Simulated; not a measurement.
# AlN: one crystal, several gaps

AlN, cubic, space group F4̄3m (No. 216), a = 4.368 Å. Every run used the same cell, in the unnamed code.

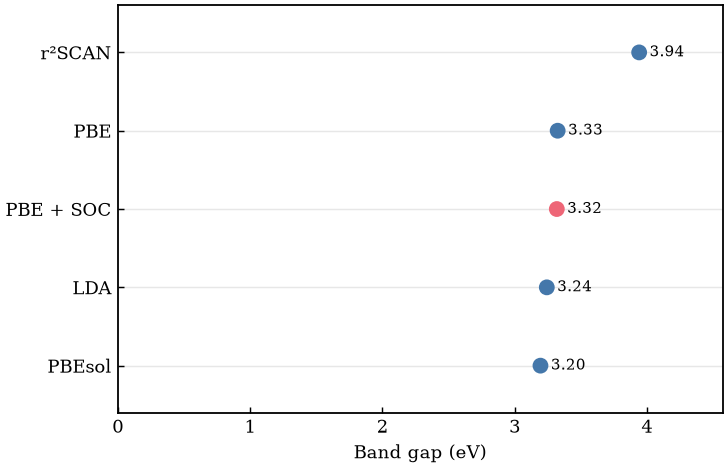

PBEsol gives the smallest gap, 3.20 eV, and r²SCAN the largest, 3.94 eV. Spin–orbit coupling (SOC) changes the gap of PBE by less than 0.02 eV. All place the valence top at Γ and the conduction bottom at X. AlN normally takes another structure (P6₃mc).

Values given without a source come from calculations.

Wall times in the study that this comes from, which may hold more runs than are used here (PBEsol, AlN, 2 atoms), all on 4 threads of Arm Neoverse V1, shared host:

| program | run | k-mesh | cutoff | dense mesh | runs | wall time |
| --- | --- | --- | --- | --- | --- | --- |
| unnamed code | SCF | 8×8×8 | 420 eV | – | 3 | 0.37 to 0.87 s each |
| unnamed code | SCF | 10×10×10 | 420 eV | – | 1 | 0.55 s |
| unnamed code | SCF, dense-mesh levels and bands, from a saved state | 10×10×10 | 420 eV | 24×24×24 | 1 | 2.3 s |
| unnamed code | SCF and states at listed k-points, from a saved state | 10×10×10 | 420 eV | – | 1 | 1.2 s |
| BoltzTraP2 | BoltzTraP2 interpolation and integration | – | – | 24×24×24 | 1 | 13 s |
| unnamed code | SCF and states at listed k-points | 8×8×8 | 420 eV | – | 4 | 0.55 to 0.76 s each |
| unnamed code | relaxation of atoms and states at listed k-points | 8×8×8 | 420 eV | – | 2 | 2.3 to 2.4 s each |
| unnamed code | DFPT phonons | 10×10×10 | 420 eV | – | 1 | 7.5 s |
